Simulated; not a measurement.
LiF

```
CELL_PARAMETERS angstrom
3.90893 0.00000 0.00000
0.00000 3.90893 0.00000
0.00000 0.00000 3.90893
ATOMIC_POSITIONS crystal
Li 0.00000 0.00000 0.00000
Li 0.50000 0.50000 0.00000
Li 0.50000 0.00000 0.50000
Li 0.00000 0.50000 0.50000
F 0.50000 0.00000 0.00000
F 0.00000 0.50000 0.00000
F 0.00000 0.00000 0.50000
F 0.50000 0.50000 0.50000
```

Space group Fm-3m.

Method: DFT, LDA, PAW with the program's default frozen-core files, scalar-relativistic; relaxation of cell and atoms.

What will maps of the valence pseudo-density and electron localisation function show?

Answer. Li–F (1.95 Å): ρ at the midpoint is about 0.31 e/Å³; the ELF peaks at about 0.80 in the valence shell of F, 0.6 Å from its nucleus, and falls to about 0 next to Li (a largely ionic contact).

Metal or insulator at this level of theory?

Answer. It is gapped, with a Kohn–Sham gap of 9.7 eV on the k-point mesh (the band edges may lie off the mesh, which would make the gap smaller).

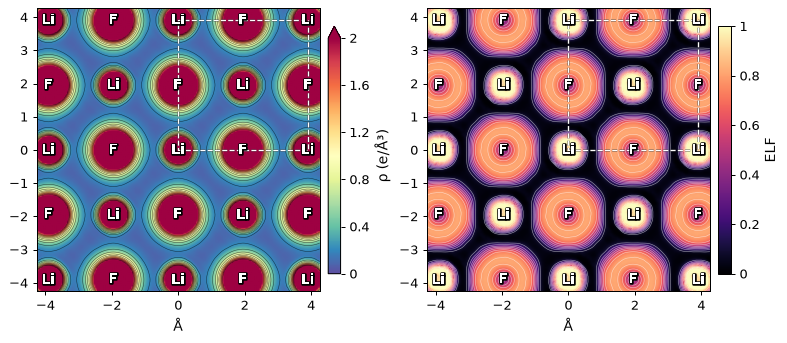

Computed valence pseudo-density and electron localisation function on the (100) plane of the conventional cell, in this order. 

The density is the valence pseudo-density of a PAW calculation; it isn't the true density close to the nuclei.

Time and hardware: the LDA relaxation behind this (2 atoms in its input) needed 34 s of wall time on one thread of Arm Neoverse N1, with a peak memory of 0.33 GiB. Launch command: `dft run input.yaml --threads 1 --pin off --max-ram 1228MiB --backend cpu --events-out ev --progress --plain --runs-dir out`. The host was shared, so the time is rough. The program was a development build.
